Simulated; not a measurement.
# CoB2W2: a scan of the volume

Aim, for CoB2W2: follow energy and moments against volume.

Computed with an electronic-structure code (DFT PBE, scalar-relativistic, plane waves, PAW, unless a step's input says otherwise).

### Step 1. Starting point

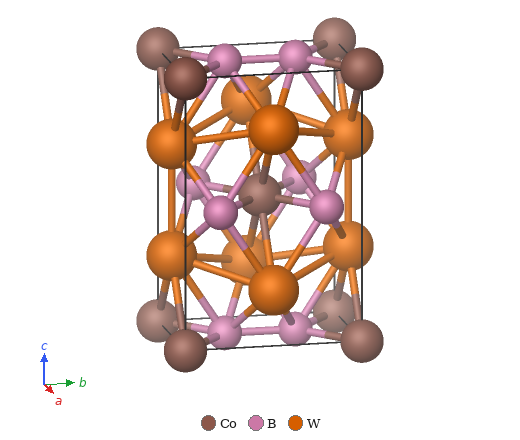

The starting structure, seen slightly off an axis (cobalt brown, boron pink, tungsten orange). Atoms on the faces are drawn again on the opposite ones. The cell drawn here is the conventional one.

As a file:

```xyz
5
Lattice="-1.5885 2.2820 3.5375 1.5885 -2.2820 3.5375 1.5885 2.2820 -3.5375" Properties=species:S:1:pos:R:3 pbc="T T T"
Co    0.0000    0.0000    0.0000
B     0.0000    0.9128    3.5375
B     1.5885    1.3692    0.0000
W     1.5885    0.0000    2.0871
W     0.0000    2.2820    1.4504
```

The structure comes from the Crystallography Open Database; it is used as listed.

### Step 2. The base run, which the others are set against

Input file input.yaml:

```yaml
crystal:
  lattice:
    - [-1.5885, 2.282, 3.5375]
    - [1.5885, -2.282, 3.5375]
    - [1.5885, 2.282, -3.5375]
  atoms:
    - { symbol: Co, position: [0.0, 0.0, 0.0] }
    - { symbol: B, position: [0.7, 0.5, 0.2] }
    - { symbol: B, position: [0.3, 0.5, 0.8] }
    - { symbol: W, position: [0.295, 0.795, 0.5] }
    - { symbol: W, position: [0.705, 0.205, 0.5] }
basis:
  ecutwfc: 420
kpoints:
  mp_grid: { grid: [14, 14, 14] }
hamiltonian:
  xc: pbe
scf:
  occupations: { method: gaussian, width: 0.1 }
output:
  forces: true
  stress: true
  eigenvalues: true
  populations: true
```

Its results, from an earlier run: -5241.9831 eV/atom at zero smearing, pressure 2.46 GPa, largest force 0.663 eV/Å, no gap on the mesh, in 7 SCF cycles and 38 s.

### Step 3. V/V0 = 1.06, start: large parallel starting moments

Input file input.yaml:

```yaml
crystal:
  lattice:
    - [-1.6196549684, 2.3267564608, 3.6068803593]
    - [1.6196549684, -2.3267564608, 3.6068803593]
    - [1.6196549684, 2.3267564608, -3.6068803593]
  atoms:
    - { symbol: Co, position: [0.0, 0.0, 0.0], spin: 4.5 }
    - { symbol: B, position: [0.7, 0.5, 0.2] }
    - { symbol: B, position: [0.3, 0.5, 0.8] }
    - { symbol: W, position: [0.295, 0.795, 0.5] }
    - { symbol: W, position: [0.705, 0.205, 0.5] }
basis:
  ecutwfc: 420
kpoints:
  mp_grid: { grid: [14, 14, 14] }
hamiltonian:
  xc: pbe
scf:
  occupations: { method: gaussian, width: 0.1 }
  lower_state_search: "off"
output:
  forces: true
  stress: true
  eigenvalues: true
  populations: true
magnetization:
  spin_polarized: true
```

Command:

```
dft run input.yaml --threads 1 --pin off --max-ram 2560MiB --backend cpu --events-out ev --progress --plain --runs-dir out
```

Output, shortened:

```text
Warning: RAYON_NUM_THREADS=1 ignored (pool sized by the plan → 1); use --threads N
[...]
Pseudopotentials: kind: paw
Pseudopotential: Co, paw, valence charge 17, recommended cutoff 420 eV (normal), Co.paw
Pseudopotential: B, paw, valence charge 3, recommended cutoff 420 eV (normal), B.paw
Pseudopotential: W, paw, valence charge 14, recommended cutoff 420 eV (normal), W.paw
Functional definition: PBE
[...]
Crystal: 5 atoms, lattice volume = 54.371 Å³
Basis set: ecut = 420 eV, 1079 PW (Γ), exchange–correlation on 64×64×64 points (8 copies of the dense FFT grid, shifted against one another)
Bands: 34, of which v1, the nominal top of the filled ones, is band 26 counted from 1 (25 counted from 0)
Symmetry: 8 space group operations
Space group: Immm (ITA 71), of the structure as read, at distance tolerance 3.8e-5 Å
Magnetic group: BNS 71.533 (UNI 631), of the structure as read, at distance tolerance 3.8e-5 Å
k-points: 428 of 2744
[...]
Starting moments: Σ|m| = 4.5 μB on 1 of 5 sites
[...]
SCF iter   1: F=—  HF=-26209.905927 eV  |F-HF|=—  |Δ(HF+E_count)|=         —  Δρ=1.88e-1 (↑1.47e-1 ↓1.88e-1)  dr2=1.08e1  dr2_m=1.29e1  M=1.202 μB ∫|m|=1.853 μB  β_m=0.30  ethr=3.10e-3  ⟨swp⟩=5.7  Hψ=105948  notcnv=0
[...]
spin=Collinear: Kerker preconditioning applied to the charge; magnetization (m = ρ↑ − ρ↓) channel mixes plain (no charge-response kernel on spin).
[...]
spin-set hold released at iteration 10 (site moments contracting): the magnetisation degrees of freedom join the quasi-Newton model from the next iteration; the mixer history was flushed
[...]
WARN: the starting moments were not kept: the SCF closed with an absolute magnetisation of 1.4e-5 μB, where they sum to 4.5 μB in size (1 site). That is at most 0.1 of that sum. Measured as dr2_m measures the in/out step, that magnetisation stands 1.0e-10 eV from none, at or under the [...]
SCF converged after 23 iterations
Magnetization: 0.0000 μB (25.5000 up, 25.5000 down)
Absolute magnetization: 0.0000 μB (∫|ρ↑−ρ↓|, with the PAW one-centre terms)
Spin contamination: 0.0000 ħ² per cell (⟨S²⟩ above its minimum at these occupations)
Per-site moments (μB) at R_I (Å): [(5.843161568026023e-6, 0.8820412026141524), (-8.261162825518421e-7, 0.7678296320639999), (-8.261162825672047e-7, 0.7678296320639999), (1.9409801253380105e-6, 0.9827894446773694), (1.9409801253255287e-6, 0.9827894446773694)]
Free energy (F): -26209.787321 eV
[...]
E sigma→0 (E₀):  -26209.780161 eV
Entropy (-TS):   -0.014320 eV (-2.864 meV/atom)
Fermi energy:    19.884495 eV
[...]
--- Forces (eV/Å), atoms counted from 1 ---
  atom   1  Co    -0.00000000     0.00000000     0.00000000
  atom   2  B     -0.00000000     0.20691079     0.00000000
  atom   3  B      0.00000000    -0.20691079     0.00000000
  atom   4  W     -0.00000000    -0.00000000     0.74951802
  atom   5  W      0.00000000     0.00000000    -0.74951802
[...]
--- Stress (GPa, compression-positive) ---
      -15.296541       0.000000      -0.000000
        0.000000     -15.848103       0.000000
       -0.000000       0.000000     -15.463622
  P = ⅓ Tr σ = -15.5361 GPa (-155.361 kbar)
--- Band table (eV; the first three rows and the last of 856) ---
[...]
--- Löwdin populations: 5 sites ---
  site symbol       q [e]    m [muB]
     0     Co     16.4132     0.0000
     1      B      3.7296    -0.0000
     2      B      3.7296    -0.0000
     3      W     13.4111     0.0000
     4      W     13.4111     0.0000
  spilling = 0.005990 (of n_electrons = 51.000000)
```

It took 2.9 min on 1 thread of Arm Neoverse V2, shared host; peak memory 1.1 GiB.

Read-out: -5241.9560 eV/atom at zero smearing, pressure -15.54 GPa, largest force 0.750 eV/Å and no gap on the mesh. The moments have vanished. The log warns that the starting moments were lost.

### Step 4. V/V0 = 1.12, start: large parallel starting moments

Edit input.yaml of step 3 so:

```diff
@@ -2,5 +2,5 @@
   lattice:
-    - [-1.6196549684, 2.3267564608, 3.6068803593]
-    - [1.6196549684, -2.3267564608, 3.6068803593]
-    - [1.6196549684, 2.3267564608, -3.6068803593]
+    - [-1.6496553762, 2.3698543081, 3.6736895771]
+    - [1.6496553762, -2.3698543081, 3.6736895771]
+    - [1.6496553762, 2.3698543081, -3.6736895771]
   atoms:
```

Command:

```
dft run input.yaml --threads 1 --pin off --max-ram 2560MiB --backend cpu --events-out ev --progress --plain --runs-dir out
```

Output, shortened:

```text
Warning: RAYON_NUM_THREADS=1 ignored (pool sized by the plan → 1); use --threads N
[...]
Pseudopotentials: kind: paw
Pseudopotential: Co, paw, valence charge 17, recommended cutoff 420 eV (normal), Co.paw
Pseudopotential: B, paw, valence charge 3, recommended cutoff 420 eV (normal), B.paw
Pseudopotential: W, paw, valence charge 14, recommended cutoff 420 eV (normal), W.paw
Functional definition: PBE
[...]
Crystal: 5 atoms, lattice volume = 57.448 Å³
Basis set: ecut = 420 eV, 1131 PW (Γ), exchange–correlation on 64×64×64 points (8 copies of the dense FFT grid, shifted against one another)
Bands: 34, of which v1, the nominal top of the filled ones, is band 26 counted from 1 (25 counted from 0)
Symmetry: 8 space group operations
Space group: Immm (ITA 71), of the structure as read, at distance tolerance 3.9e-5 Å
Magnetic group: BNS 71.533 (UNI 631), of the structure as read, at distance tolerance 3.9e-5 Å
k-points: 428 of 2744
[...]
Starting moments: Σ|m| = 4.5 μB on 1 of 5 sites
[...]
WARN: the starting moments were not kept: the SCF closed with an absolute magnetisation of 2.0e-5 μB, where they sum to 4.5 μB in size (1 site). That is at most 0.1 of that sum. Measured as dr2_m measures the in/out step, that magnetisation stands 2.4e-10 eV from none, at or under the [...]
Free energy (F): -26209.356217 eV
[...]
E sigma→0 (E₀):  -26209.348576 eV
Entropy (-TS):   -0.015282 eV (-3.056 meV/atom)
Fermi energy:    18.656974 eV
[...]
--- Forces (eV/Å), atoms counted from 1 ---
  atom   1  Co     0.00000000     0.00000000     0.00000000
  atom   2  B      0.00000000     0.08997913     0.00000000
  atom   3  B      0.00000000    -0.08997913     0.00000000
  atom   4  W      0.00000000     0.00000000     0.81803380
  atom   5  W      0.00000000     0.00000000    -0.81803380
[...]
--- Stress (GPa, compression-positive) ---
      -28.376477       0.000000       0.000000
        0.000000     -28.949640       0.000000
        0.000000       0.000000     -28.632870
  P = ⅓ Tr σ = -28.6530 GPa (-286.530 kbar)
--- Band table (eV; the first three rows and the last of 856) ---
[...]
--- Löwdin populations: 5 sites ---
  site symbol       q [e]    m [muB]
     0     Co     16.4124     0.0000
     1      B      3.7350    -0.0000
     2      B      3.7350    -0.0000
     3      W     13.4009     0.0000
     4      W     13.4009     0.0000
  spilling = 0.006192 (of n_electrons = 51.000000)
```

Wall time 3 min (1 thread of Arm Neoverse V2, shared host); peak memory 1.2 GiB.

Result: -5241.8697 eV/atom at zero smearing, pressure -28.65 GPa, largest force 0.818 eV/Å and no gap on the mesh. The moments have vanished. The log warns that the starting moments were lost.

### Step 5. V/V0 = 1.2, start: large parallel starting moments

Edit input.yaml of step 4 so:

```diff
@@ -2,5 +2,5 @@
   lattice:
-    - [-1.6496553762, 2.3698543081, 3.6736895771]
-    - [1.6496553762, -2.3698543081, 3.6736895771]
-    - [1.6496553762, 2.3698543081, -3.6736895771]
+    - [-1.6880331371, 2.4249868549, 3.7591546885]
+    - [1.6880331371, -2.4249868549, 3.7591546885]
+    - [1.6880331371, 2.4249868549, -3.7591546885]
   atoms:
```

Command:

```
dft run input.yaml --threads 1 --pin off --max-ram 2560MiB --backend cpu --events-out ev --progress --plain --runs-dir out
```

Output, shortened:

```text
Warning: RAYON_NUM_THREADS=1 ignored (pool sized by the plan → 1); use --threads N
[...]
Pseudopotentials: kind: paw
Pseudopotential: Co, paw, valence charge 17, recommended cutoff 420 eV (normal), Co.paw
Pseudopotential: B, paw, valence charge 3, recommended cutoff 420 eV (normal), B.paw
Pseudopotential: W, paw, valence charge 14, recommended cutoff 420 eV (normal), W.paw
Functional definition: PBE
[...]
Crystal: 5 atoms, lattice volume = 61.552 Å³
Basis set: ecut = 420 eV, 1173 PW (Γ), exchange–correlation on 64×64×64 points (8 copies of the dense FFT grid, shifted against one another)
Bands: 34, of which v1, the nominal top of the filled ones, is band 26 counted from 1 (25 counted from 0)
Symmetry: 8 space group operations
Space group: Immm (ITA 71), of the structure as read, at distance tolerance 3.9e-5 Å
Magnetic group: BNS 71.533 (UNI 631), of the structure as read, at distance tolerance 3.9e-5 Å
k-points: 428 of 2744
[...]
Starting moments: Σ|m| = 4.5 μB on 1 of 5 sites
[...]
WARN: the starting moments were not kept: the SCF closed with an absolute magnetisation of 1.1e-5 μB, where they sum to 4.5 μB in size (1 site). That is at most 0.1 of that sum. Measured as dr2_m measures the in/out step, that magnetisation stands 1.7e-10 eV from none, at or under the [...]
Free energy (F): -26208.457090 eV
[...]
E sigma→0 (E₀):  -26208.448761 eV
Entropy (-TS):   -0.016659 eV (-3.332 meV/atom)
Fermi energy:    17.197046 eV
[...]
--- Forces (eV/Å), atoms counted from 1 ---
  atom   1  Co    -0.00000000     0.00000000     0.00000000
  atom   2  B     -0.00000000    -0.04821260     0.00000000
  atom   3  B      0.00000000     0.04821260     0.00000000
  atom   4  W     -0.00000000    -0.00000000     0.88702699
  atom   5  W      0.00000000     0.00000000    -0.88702699
[...]
--- Stress (GPa, compression-positive) ---
      -40.394080       0.000000      -0.000000
        0.000000     -40.965194       0.000000
       -0.000000       0.000000     -40.672787
  P = ⅓ Tr σ = -40.6774 GPa (-406.774 kbar)
--- Band table (eV; the first three rows and the last of 856) ---
[...]
--- Löwdin populations: 5 sites ---
  site symbol       q [e]    m [muB]
     0     Co     16.4122     0.0000
     1      B      3.7395    -0.0000
     2      B      3.7395    -0.0000
     3      W     13.3901     0.0000
     4      W     13.3901     0.0000
  spilling = 0.006441 (of n_electrons = 51.000000)
```

Run time: 3.2 min. Hardware: 1 thread of Arm Neoverse V2, shared host; peak memory 1.2 GiB.

This run gives -5241.6898 eV/atom at zero smearing, pressure -40.68 GPa, largest force 0.887 eV/Å and no gap on the mesh. The moments have vanished. The log warns that the starting moments were lost.

### Step 6. V/V0 = 1.3, start: large parallel starting moments

Edit input.yaml of step 5 so:

```diff
@@ -2,5 +2,5 @@
   lattice:
-    - [-1.6880331371, 2.4249868549, 3.7591546885]
-    - [1.6880331371, -2.4249868549, 3.7591546885]
-    - [1.6880331371, 2.4249868549, -3.7591546885]
+    - [-1.7336775947, 2.4905585591, 3.8608023238]
+    - [1.7336775947, -2.4905585591, 3.8608023238]
+    - [1.7336775947, 2.4905585591, -3.8608023238]
   atoms:
```

Command:

```
dft run input.yaml --threads 1 --pin off --max-ram 2560MiB --backend cpu --events-out ev --progress --plain --runs-dir out
```

Output, shortened:

```text
Warning: RAYON_NUM_THREADS=1 ignored (pool sized by the plan → 1); use --threads N
[...]
Pseudopotentials: kind: paw
Pseudopotential: Co, paw, valence charge 17, recommended cutoff 420 eV (normal), Co.paw
Pseudopotential: B, paw, valence charge 3, recommended cutoff 420 eV (normal), B.paw
Pseudopotential: W, paw, valence charge 14, recommended cutoff 420 eV (normal), W.paw
Functional definition: PBE
[...]
Crystal: 5 atoms, lattice volume = 66.681 Å³
Basis set: ecut = 420 eV, 1325 PW (Γ), exchange–correlation on 72×72×72 points (8 copies of the dense FFT grid, shifted against one another)
Bands: 34, of which v1, the nominal top of the filled ones, is band 26 counted from 1 (25 counted from 0)
Symmetry: 8 space group operations
Space group: Immm (ITA 71), of the structure as read, at distance tolerance 4.1e-5 Å
Magnetic group: BNS 71.533 (UNI 631), of the structure as read, at distance tolerance 4.1e-5 Å
k-points: 428 of 2744
[...]
Starting moments: Σ|m| = 4.5 μB on 1 of 5 sites
[...]
WARN: the starting moments were not kept: the SCF closed with an absolute magnetisation of 1.0e-4 μB, where they sum to 4.5 μB in size (1 site). That is at most 0.1 of that sum. Measured as dr2_m measures the in/out step, that magnetisation stands 1.5e-8 eV from none, at or under the [...]
Free energy (F): -26206.996176 eV
[...]
E sigma→0 (E₀):  -26206.986908 eV
Entropy (-TS):   -0.018537 eV (-3.707 meV/atom)
Fermi energy:    15.606814 eV
[...]
--- Forces (eV/Å), atoms counted from 1 ---
  atom   1  Co     0.00000000     0.00000000    -0.00000000
  atom   2  B      0.00000000    -0.19432427     0.00000000
  atom   3  B      0.00000000     0.19432427     0.00000000
  atom   4  W      0.00000000     0.00000000     0.94602450
  atom   5  W      0.00000000     0.00000000    -0.94602450
[...]
--- Stress (GPa, compression-positive) ---
      -49.435219       0.000000       0.000000
        0.000000     -49.973028       0.000000
        0.000000       0.000000     -49.648074
  P = ⅓ Tr σ = -49.6854 GPa (-496.854 kbar)
--- Band table (eV; the first three rows and the last of 856) ---
[...]
--- Löwdin populations: 5 sites ---
  site symbol       q [e]    m [muB]
     0     Co     16.4125     0.0001
     1      B      3.7419    -0.0000
     2      B      3.7419    -0.0000
     3      W     13.3807     0.0000
     4      W     13.3807     0.0000
  spilling = 0.006713 (of n_electrons = 51.000000)
```

Run time: 4.2 min. Hardware: 1 thread of Arm Neoverse V2, shared host; peak memory 1.3 GiB.

Result: -5241.3974 eV/atom at zero smearing, pressure -49.69 GPa, largest force 0.946 eV/Å and no gap on the mesh. The moments have vanished. The log warns that the starting moments were lost.

### Step 7. Summary: the volume

The cell is scaled evenly at fixed fractional positions; V0 is the volume of the base cell. Start: large parallel starting moments.

```csv
V/V0,energy above the lowest (meV/atom),pressure (GPa)
1.06,0.00,-15.5
1.12,86.3,-28.7
1.20,266,-40.7
1.30,559,-49.7
```

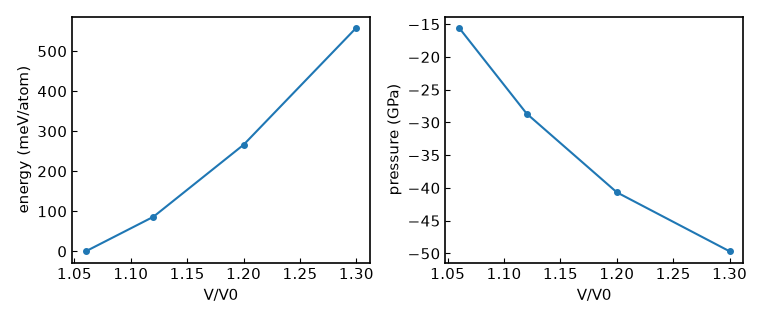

Energy above the lowest point and pressure against volume.

### Step 8. Summary of results

```
                                             quantity        value
lowest point, start “large parallel starting moments”  V/V0 = 1.06
```

In words: For the start “large parallel starting moments” the lowest point lies at V/V0 = 1.06, the smallest volume tried; all points are expanded cells, and the minimum lies below them. From this start no run keeps a moment; that shows where this start leads, and other orders were not tried at these volumes. The listed cell is far from this method's equilibrium (2.5 GPa, forces up to 0.66 eV/Å), so its values are not those of the relaxed crystal. The runs treat W without spin-orbit coupling.
